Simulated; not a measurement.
# C2 (triplet): correlated methods under varied settings at distance C1–C2 = 2.893 Å

Aim: run C2 (triplet) at one geometry under a spread of methods and options, and see what each costs and gives.

The runs use an electronic-structure code, Gaussian basis; the settings change from run to run.

21 further runs of the same task are left out: 1 for a known fault of the program, 15 that didn't finish, 5 set aside as unsound or not needed.

## Step 1: The system

The geometry derives from a PBE0/def2-TZVP stationary point (not a proven minimum). One bond is set to the value named and the two fragments are kept rigid.

2 atoms, charge 0, spin multiplicity 3.

Atoms are counted from 1 here; the program's logs count them from 0.

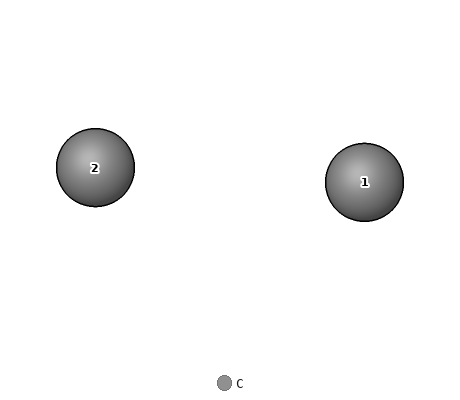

The structure; carbon grey; atoms are numbered from 1 in the order of the file.

## Step 2: CCSD(T) on ROHF/6-31G

Input file in.yaml:

```yaml
crystal:
  periodic: [false, false, false]
  atoms:
    - {symbol: C, position_ang: [0.000000, 0.000000, 0.000000]}
    - {symbol: C, position_ang: [0.000000, 0.000000, 2.893000]}
basis:
  gaussian: {orbitals: 6-31G}
magnetization: {spin_polarized: false, initial_magnetization: 2}
correlation: {method: ccsd_t, electrons: outside_noble_gas}
accuracy: high
```

Run with:

```bash
> dft run in.yaml --threads 1 --pin off --events-out ev --progress --plain --max-ram 2393MiB
```

What it wrote (excerpt; [...] marks lines left out):

```text
Functional definition: HF
  name "HF"
  cite "Fock, Z. Phys. 61, 126 (1930) doi:10.1007/BF01340294"
  parent pbe
[...]
415 factors; integrals over basis functions are off by at most 2.3e-9 eV
[...]
mean field -2048.25604161 eV, -75.2720211712 hartree, gradient 2.4e-8 eV, S^2 2.000000; 31 other end points of the search recorded, 0 dependent functions left out
[...]
determinant -2048.25604161 eV, -75.2720211712 hartree, with singles and doubles -2051.03722251 eV, -75.3742276842 hartree
determinant -2048.13494387 eV, -75.2675709117 hartree, with singles and doubles -2050.90298582 eV, -75.3692945770 hartree
determinant -2048.07584582 eV, -75.2653990982 hartree, with singles and doubles -2050.83781039 eV, -75.3668994240 hartree
determinant -2047.99655567 eV, -75.2624852391 hartree, with singles and doubles -2050.76638523 eV, -75.3642745978 hartree
determinant -2047.77060953 eV, -75.2541818714 hartree, with singles and doubles -2050.56214739 eV, -75.3567689956 hartree
determinant -2046.97838117 eV, -75.2250680162 hartree, with singles and doubles -2051.95160343 eV, -75.4078305635 hartree
determinant -2046.94817725 eV, -75.2239580425 hartree, with singles and doubles -2051.91235495 eV, -75.4063882083 hartree
determinant -2045.72102910 eV, -75.1788611799 hartree, with singles and doubles -2050.64415062 eV, -75.3597825587 hartree
determinant -2045.18028240 eV, -75.1589891051 hartree, with singles and doubles -2050.87336444 eV, -75.3682060114 hartree
determinant -2045.06052526 eV, -75.1545881117 hartree, with singles and doubles -2050.50364760 eV, -75.3546191680 hartree
determinant -2045.04411599 eV, -75.1539850820 hartree, with singles and doubles -2050.72032218 eV, -75.3625818120 hartree
determinant -2044.84500036 eV, -75.1466677176 hartree, with singles and doubles -2050.49762023 eV, -75.3543976662 hartree
determinant -2044.78380977 eV, -75.1444190049 hartree, with singles and doubles -2050.07110654 eV, -75.3387235771 hartree
determinant -2043.32549354 eV, -75.0908268717 hartree, with singles and doubles -2050.52750845 eV, -75.3554960380 hartree
determinant -2046.97838117 eV, -75.2250680162 hartree, with singles and doubles -2052.29077991 eV, -75.4202950690 hartree
determinant -2046.94817725 eV, -75.2239580425 hartree, with singles and doubles -2052.26141301 eV, -75.4192158553 hartree
determinant -2045.18028240 eV, -75.1589891051 hartree, with singles and doubles -2052.45399603 eV, -75.4262931507 hartree
unrestricted determinant -2049.78158101 eV, -75.3280837102 hartree, S^2 3.0005
2 core orbitals not correlated: weight in the atoms' cores, before any rotation towards them, 1.000 or more for the frozen orbitals, at most 0.000 for the correlated occupied ones
reference -2045.18028240 eV, -75.1589891051 hartree; 5, 3 occupied and 11, 13 virtual orbitals, 415 factors
second order -4.70620971 eV of doubles, -0.01197353 eV of singles
cycle   1  -7.27371651 eV  change   -2.9e-6 eV  update   2.8e-6
[...]
cycle  41  -7.27372497 eV  change   5.1e-11 eV  update  2.0e-10
perturbative correction -0.99512652 eV, -0.0365702251 hartree
WARN: the results are in doubt because among natural orbitals the method converges to other amplitudes
Total energy: -2053.44913389 eV, -75.4628637925 hartree
In doubt: among natural orbitals the method converges to other amplitudes
```

Wall time 2.1 s (1 thread of Arm Neoverse V2, shared host).

From the report: correlation -8.2689 eV; T1 0.342; largest double amplitude 1.34. The program marks this result as in doubt; its last lines say why.

## Step 3: CASSCF(4,8)/6-31G

Changes to in.yaml since step 2:

```diff
@@ -8,3 +8,4 @@
 magnetization: {spin_polarized: false, initial_magnetization: 2}
-correlation: {method: ccsd_t, electrons: outside_noble_gas}
+correlation: {active_space: {window: {electrons: 4, orbitals: 8}}}
 accuracy: high
+output: {forces: true}
```

The command is unchanged.

What it wrote (excerpt; [...] marks lines left out):

```text
Functional definition: HF
  name "HF"
  cite "Fock, Z. Phys. 61, 126 (1930) doi:10.1007/BF01340294"
  parent pbe
[...]
415 factors; integrals over basis functions are off by at most 2.3e-9 eV
[...]
mean field -2048.25604161 eV, -75.2720211712 hartree, gradient 3.0e-8 eV, S^2 2.000000; 26 other end points of the search recorded, 0 dependent functions left out
reference -2048.25604161 eV, -75.2720211712 hartree; 7, 5 occupied and 11, 13 virtual orbitals, 415 factors
state -2050.67366359 eV, -75.3608671403 hartree
the orbitals are reached from a further start. From the first start the search ends at -2050.60976073 eV, -75.3585187538 hartree
[...]
Total energy: -2050.67366359 eV, -75.3608671403 hartree
Atom 0 at     0.000000     0.000000     0.000000 Å, force     0.000000     0.000000     0.051134 eV/Å
Atom 1 at     0.000000     0.000000     2.893000 Å, force    -0.000000    -0.000000    -0.051134 eV/Å
Dipole moment:     0.000000     0.000000     0.000000 e Å
```

Wall time 10 s (1 thread of Arm Neoverse V2, shared host).

From the report: 784 determinants; active occupations 1.29, 1.00, 1.00, 0.70, 0.00, 0.00, 0.00, 0.00.

## Step 4: CCSD on UHF/6-31G

Input file in.yaml:

```yaml
crystal:
  periodic: [false, false, false]
  atoms:
    - {symbol: C, position_ang: [0.000000, 0.000000, 0.000000]}
    - {symbol: C, position_ang: [0.000000, 0.000000, 2.893000]}
basis:
  gaussian: {orbitals: 6-31G}
magnetization: {spin_polarized: true, initial_magnetization: 2}
correlation: {method: ccsd, electrons: outside_noble_gas}
accuracy: high
scf: {lower_state_search: off}
output: {forces: true}
```

Same command.

What it wrote (excerpt; [...] marks lines left out):

```text
Functional definition: HF
  name "HF"
  cite "Fock, Z. Phys. 61, 126 (1930) doi:10.1007/BF01340294"
  parent pbe
[...]
415 factors; integrals over basis functions are off by at most 2.3e-9 eV
[...]
mean field -2049.78158101 eV, -75.3280837102 hartree, gradient 6.3e-9 eV, S^2 3.000549; 0 other end points of the search recorded, 0 dependent functions left out
2 core orbitals not correlated: weight in the atoms' cores, before any rotation towards them, 1.000 or more for the frozen orbitals, at most 0.000 for the correlated occupied ones
reference -2049.78158101 eV, -75.3280837102 hartree; 5, 3 occupied and 11, 13 virtual orbitals, 415 factors
second order -1.37446579 eV of doubles, -0.00000000 eV of singles
cycle   1  -1.84512167 eV  change   -4.7e-1 eV  update   6.7e-2
[...]
cycle  73  -2.68199246 eV  change   1.2e-10 eV  update  4.6e-10
WARN: these amplitudes may be one of several solutions (largest doubles amplitude 0.54, level shift 0.00 eV)
[...]
Total energy: -2052.46357347 eV, -75.4266451152 hartree
Atom 0 at     0.000000     0.000000     0.000000 Å, force     0.000000     0.000000     0.121807 eV/Å
Atom 1 at     0.000000     0.000000     2.893000 Å, force    -0.000000    -0.000000    -0.121807 eV/Å
Dipole moment:    -0.000000    -0.000000     0.084376 e Å
Checks for a lower state left out: starts, cluster_reference, orbital_swaps, neighbouring_geometries, increment
```

Run time: 0.69 s. Hardware: 1 thread of Arm Neoverse V2, shared host.

From the report: ⟨S²⟩ of the determinant 3.001 (pure triplet: 2.00); correlation -2.6820 eV; T1 0.011; largest double amplitude 0.54. The determinant is far from a pure spin state, so its energy mixes those of several spin states (harmless only where they are near-degenerate, as at dissociation). The report flags that the cluster equations may have other roots.

## Step 5: CCSD on UHF/6-31G

Changes to in.yaml since step 4:

```diff
@@ -9,4 +9,2 @@
 correlation: {method: ccsd, electrons: outside_noble_gas}
-accuracy: high
 scf: {lower_state_search: off}
-output: {forces: true}
```

Launched as before.

What it wrote (excerpt; [...] marks lines left out):

```text
Functional definition: HF
  name "HF"
  cite "Fock, Z. Phys. 61, 126 (1930) doi:10.1007/BF01340294"
  parent pbe
[...]
254 factors; integrals over basis functions are off by at most 2.0e-4 eV
[...]
mean field -2049.78152522 eV, -75.3280816601 hartree, gradient 1.4e-6 eV, S^2 3.000549; 0 other end points of the search recorded, 0 dependent functions left out
2 core orbitals not correlated: weight in the atoms' cores, before any rotation towards them, 1.000 or more for the frozen orbitals, at most 0.000 for the correlated occupied ones
reference -2049.78152522 eV, -75.3280816601 hartree; 5, 3 occupied and 11, 13 virtual orbitals, 254 factors
second order -1.37445728 eV of doubles, -0.00000000 eV of singles
cycle   1  -1.84511294 eV  change   -4.7e-1 eV  update   6.7e-2
[...]
cycle  35  -2.68198839 eV  change   -5.0e-6 eV  update   5.3e-6
WARN: these amplitudes may be one of several solutions (largest doubles amplitude 0.54, level shift 0.00 eV)
Total energy: -2052.46351361 eV, -75.4266429155 hartree
Checks for a lower state left out: stability, starts, cluster_reference, orbital_swaps, neighbouring_geometries, increment
```

It took 0.27 s on 1 thread of Arm Neoverse V2, shared host.

From the report: ⟨S²⟩ of the determinant 3.001 (pure triplet: 2.00); correlation -2.6820 eV; T1 0.011; largest double amplitude 0.54. The determinant is far from a pure spin state, so its energy mixes those of several spin states (harmless only where they are near-degenerate, as at dissociation). The report flags that the cluster equations may have other roots.

## Step 6: CCSDT on UHF/6-31G

Changes to in.yaml since step 5:

```diff
@@ -8,3 +8,4 @@
 magnetization: {spin_polarized: true, initial_magnetization: 2}
-correlation: {method: ccsd, electrons: outside_noble_gas}
+correlation: {method: ccsdt, electrons: outside_noble_gas}
+accuracy: high
 scf: {lower_state_search: off}
```

Same command.

What it wrote (excerpt; [...] marks lines left out):

```text
Functional definition: HF
  name "HF"
  cite "Fock, Z. Phys. 61, 126 (1930) doi:10.1007/BF01340294"
  parent pbe
[...]
415 factors; integrals over basis functions are off by at most 2.3e-9 eV
[...]
mean field -2049.78158101 eV, -75.3280837102 hartree, gradient 6.3e-9 eV, S^2 3.000549; 0 other end points of the search recorded, 0 dependent functions left out
2 core orbitals not correlated: weight in the atoms' cores, before any rotation towards them, 1.000 or more for the frozen orbitals, at most 0.000 for the correlated occupied ones
reference -2049.78158101 eV, -75.3280837102 hartree; 5, 3 occupied and 11, 13 virtual orbitals, 415 factors
second order -1.37446579 eV of doubles, -0.00000000 eV of singles
cycle   1  -1.84512154 eV  change   -4.7e-1 eV  update   6.8e-2
[...]
cycle 255  -2.87482554 eV  change   3.2e-11 eV  update  7.8e-10
WARN: these amplitudes may be one of several solutions (largest doubles amplitude 0.71, level shift 0.00 eV)
Total energy: -2052.65640655 eV, -75.4337316002 hartree
Checks for a lower state left out: stability, starts, cluster_reference, orbital_swaps, neighbouring_geometries, increment
```

Wall time 3.7 s (1 thread of Arm Neoverse V2, shared host).

From the report: ⟨S²⟩ of the determinant 3.001 (pure triplet: 2.00); correlation -2.8748 eV; T1 0.030; largest double amplitude 0.71. The determinant is far from a pure spin state, so its energy mixes those of several spin states (harmless only where they are near-degenerate, as at dissociation). The report flags that the cluster equations may have other roots.

(Part 1 of 2 ends here.)
